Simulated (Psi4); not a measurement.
# C2H5F (SMILES CCF): B3LYP/6-31G(d) (spherical functions)

What is the vertical electron affinity of C2H5F at B3LYP/6-31G* (spherical functions)? 

The results are computed with Psi4 1.11.

**What was measured.**

From NIST CCCBDB, for the gas: dipole moment 1.96 D.

The runs below are set against these values where they give the same quantity.

## 1. Starting point

The species is C2H5F (8 atoms), meant as a singlet with charge 0. SMILES: `CCF`. The shape is that of a PBE0-D4/def2-TZVP optimisation.

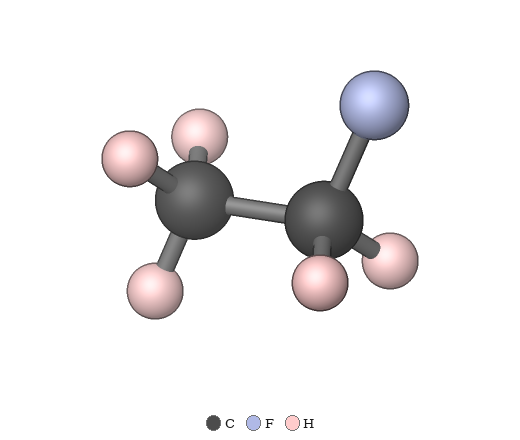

Viewed from a chosen angle; carbon dark grey, fluorine light blue, hydrogen pink.

## 2. Energy and forces at B3LYP/6-31G(d) (spherical functions)

job.dat

```
memory 1600 MB

molecule mol {
  0 1
  C     -0.81579477     1.07128574    -0.50002153
  C      0.71507237    -1.13213492     0.43558187
  F      3.14318146    -0.35224495     1.03273533
  H     -2.72857555     0.44862098    -0.96867361
  H      0.03514891     1.88689154    -2.19283820
  H     -0.94542998     2.53790219     0.94448512
  H      0.87683292    -2.61065664    -1.00117690
  H     -0.10639158    -1.95775627     2.14446121
  units au
  symmetry c1
  no_reorient
  no_com
}

set {
  basis 6-31G*
  reference rks
  puream true
  e_convergence 1e-09
  d_convergence 1e-08
  scf_type pk
  dft_radial_points 99
  dft_spherical_points 590
}

e, wfn = gradient('b3lyp', return_wfn=True)
oeprop(wfn, 'LOWDIN_CHARGES', 'DIPOLE', 'MAYER_INDICES', title='B3LYP')
```

Launch:

```bash
$ psi4 job.dat job.out -n 1
```

job.out:

```text
[...]
  Running in c1 symmetry.
[...]
  Nuclear repulsion =   79.415969169576840
[...]
  Multiplicity = 1
[...]
  Nalpha       = 13
  Nbeta        = 13
[...]
    Number of basis functions: 52
[...]
   @RKS iter   1:  -178.87648211781058   -3.21748e-01   1.13101e-02 DIIS/ADIIS
[...]
   @RKS iter  10:  -179.05360547535912   -1.53477e-12   4.76945e-09 DIIS
[...]
    Orbital Energies [Eh]
    ---------------------
    Doubly Occupied:
       1A    -24.654506     2A    -10.247328     3A    -10.174082
       4A     -1.169036     5A     -0.761908     6A     -0.624703
       7A     -0.489359     8A     -0.485092     9A     -0.440805
      10A     -0.391112    11A     -0.389911    12A     -0.325501
      13A     -0.320393
[...]
  @RKS Final Energy:  -179.05360547535912
   => Energetics <=
    Nuclear Repulsion Energy =             79.4159691695768402
    One-Electron Energy =                -402.5014301737584219
    Two-Electron Energy =                 162.8183410049443580
    DFT Exchange-Correlation Energy =     -18.7864854761219071
    Empirical Dispersion Energy =           0.0000000000000000
    VV10 Nonlocal Energy =                  0.0000000000000000
    Total Energy =                       -179.0536054753591202
[...]
  -Total Gradient:
     Atom            X                  Y                   Z
    ------   -----------------  -----------------  -----------------
       1        0.003470698733    -0.002124903407     0.001582580020
       2       -0.002588739938     0.004637317469    -0.001811829741
       3       -0.005907107059    -0.002810049179    -0.001257523728
       4        0.002442067485    -0.000106461872     0.000784694374
       5       -0.000997577308    -0.001182612735     0.001656676030
       6       -0.000053673860    -0.001837306867    -0.001400961226
       7        0.001419496955     0.001988291859     0.001519791177
       8        0.002225386013     0.001449792366    -0.001073042788
[...]
 Multipole Moments:
 ------------------------------------------------------------------------------------
     Multipole            Electronic (a.u.)      Nuclear  (a.u.)        Total (a.u.)
 ------------------------------------------------------------------------------------
 L = 1.  Multiply by 2.5417464519 to convert [e a0] to [Debye]
 Dipole X            :        -25.4503086           24.8158835           -0.6344251
 Dipole Y            :          3.1028452           -3.2302978           -0.1274526
 Dipole Z            :         -8.0060936            7.8342376           -0.1718560
 Magnitude           :                                                    0.6695326
[...]
```

It took 9 s on 1 thread of Intel Xeon 6975P-C (Granite Rapids), shared host; peak memory 0.88 GiB.

## 3. The doublet anion: a single-point energy at UB3LYP/6-31G(d) (spherical functions)

job.json

```json
{
  "schema_name": "qcschema_input",
  "schema_version": 1,
  "molecule": {
    "schema_name": "qcschema_molecule",
    "schema_version": 2,
    "symbols": ["C", "C", "F", "H", "H", "H", "H", "H"],
    "geometry": [-0.81579477, 1.07128574, -0.50002153, 0.71507237, -1.13213492, 0.43558187, 3.14318146, -0.35224495, 1.03273533, -2.72857555, 0.44862098, -0.96867361, 0.03514891, 1.88689154, -2.1928382, -0.94542998, 2.53790219, 0.94448512, 0.87683292, -2.61065664, -1.0011769, -0.10639158, -1.95775627, 2.14446121],
    "molecular_charge": -1,
    "molecular_multiplicity": 2,
    "fix_symmetry": "c1",
    "fix_com": true,
    "fix_orientation": true
  },
  "driver": "energy",
  "model": {
    "method": "b3lyp",
    "basis": "6-31G*"
  },
  "keywords": {
    "reference": "uks",
    "puream": true,
    "e_convergence": 1e-09,
    "d_convergence": 1e-08,
    "scf_type": "pk",
    "dft_radial_points": 99,
    "dft_spherical_points": 590,
    "maxiter": 100,
    "scf_properties": ["WIBERG_LOWDIN_INDICES", "LOWDIN_CHARGES", "DIPOLE"]
  }
}
```

Launch:

```bash
$ psi4 --qcschema job.json -n 1 --memory 1600MB
```

stdout:

```text
[...]
  Running in c1 symmetry.
[...]
  Nuclear repulsion =   79.415969169576840
[...]
  Multiplicity = 2
[...]
  Nalpha       = 14
  Nbeta        = 13
[...]
    Number of basis functions: 52
[...]
   @UKS iter   1:  -178.45819163248214    9.65422e-02   1.61506e-02 DIIS/ADIIS
[...]
   @UKS iter  15:  -178.87287941761861   -1.59162e-12   8.32866e-09 DIIS
[...]
   @S^2 Observed:                7.511524934E-01
[...]
    Orbital Energies [Eh]
    ---------------------
    Alpha Occupied:
       1A    -24.440573     2A     -9.996637     3A     -9.922533
       4A     -0.955654     5A     -0.524058     6A     -0.393414
       7A     -0.264296     8A     -0.258542     9A     -0.217739
      10A     -0.161142    11A     -0.155520    12A     -0.104123
      13A     -0.094906    14A      0.259306
    Alpha Virtual:
      15A      0.333699    16A      0.351436    17A      0.358120
      18A      0.393751    19A      0.394753    20A      0.466550
      21A      0.733731    22A      0.770703    23A      0.772198
      24A      0.817292    25A      0.873205    26A      0.894779
[...]
  @UKS Final Energy:  -178.87287941761861
   => Energetics <=
    Nuclear Repulsion Energy =             79.4159691695768402
    One-Electron Energy =                -408.2842497599052649
    Two-Electron Energy =                 168.9852261212381848
    DFT Exchange-Correlation Energy =     -18.9898249485283515
    Empirical Dispersion Energy =           0.0000000000000000
    VV10 Nonlocal Energy =                  0.0000000000000000
    Total Energy =                       -178.8728794176186057
[...]
 Multipole Moments:
 ------------------------------------------------------------------------------------
     Multipole            Electronic (a.u.)      Nuclear  (a.u.)        Total (a.u.)
 ------------------------------------------------------------------------------------
 L = 1.  Multiply by 2.5417464519 to convert [e a0] to [Debye]
 Dipole X            :        -24.9702628           24.8158835           -0.1543794
 Dipole Y            :          3.3488633           -3.2302978            0.1185655
 Dipole Z            :         -7.8842949            7.8342376           -0.0500573
 Magnitude           :                                                    0.2009888
[...]
```

The result, in JSON:

```text
{
 "driver": "energy",
 "model": {
  "method": "b3lyp",
  "basis": "6-31G*"
 },
 "success": true,
 "return_result": -178.8728794176186,
 "properties": {
  "calcinfo_nbasis": 52,
  "calcinfo_nmo": 52,
  "calcinfo_nalpha": 14,
  "calcinfo_nbeta": 13,
  "calcinfo_natom": 8,
  "nuclear_repulsion_energy": 79.41596916957684,
  "return_energy": -178.8728794176186,
  "scf_one_electron_energy": -408.28424975990526,
  "scf_two_electron_energy": 168.98522612123818,
  "scf_xc_energy": -18.98982494852835,
  "scf_dipole_moment": [-0.15437935272027659, 0.11856546804193169, -0.05005726275688627],
  "scf_total_energy": -178.8728794176186,
  "scf_iterations": 15
 }
}
```

Run time: 16 s. Hardware: 1 thread of Intel Xeon 6975P-C (Granite Rapids), shared host; peak memory 0.88 GiB.

## 4. Outcome

Level: B3LYP/6-31G* (spherical functions).

| quantity | value |
| --- | --- |
| singlet C2H5F: total energy | -179.05361 Eh |
| singlet C2H5F: dipole moment | 1.70 D |
| singlet C2H5F: HOMO energy | -8.72 eV |
| singlet C2H5F: LUMO energy | 2.79 eV |
| singlet C2H5F: HOMO–LUMO gap | 11.51 eV |
| singlet C2H5F: largest force on an atom | 0.343 eV/Å |
| doublet anion: total energy | -178.87288 Eh |
| doublet anion: HOMO energy (highest over α and β) | 7.06 eV |
| doublet anion: LUMO energy (lowest over α and β) | 8.87 eV |
| doublet anion: ⟨S²⟩ | 0.751 |
| vertical electron affinity (to the doublet anion) | -4.918 eV |

The anion lies 4.92 eV (113 kcal/mol) above the neutral: the electron isn't bound at this level, and such a value depends on the basis. Without diffuse functions anions come out too high. The largest force (singlet C2H5F) is 0.34 eV/Å: the shape isn't a stationary point for this species at this level. At B3LYP/6-31G*: The measured dipole moment is 1.96 D (NIST CCCBDB); the computed value is 0.26 D (13 %) too low. The HOMO (doublet anion) lies at positive energy, 7.06 eV; only total energies tell whether the electron is bound.
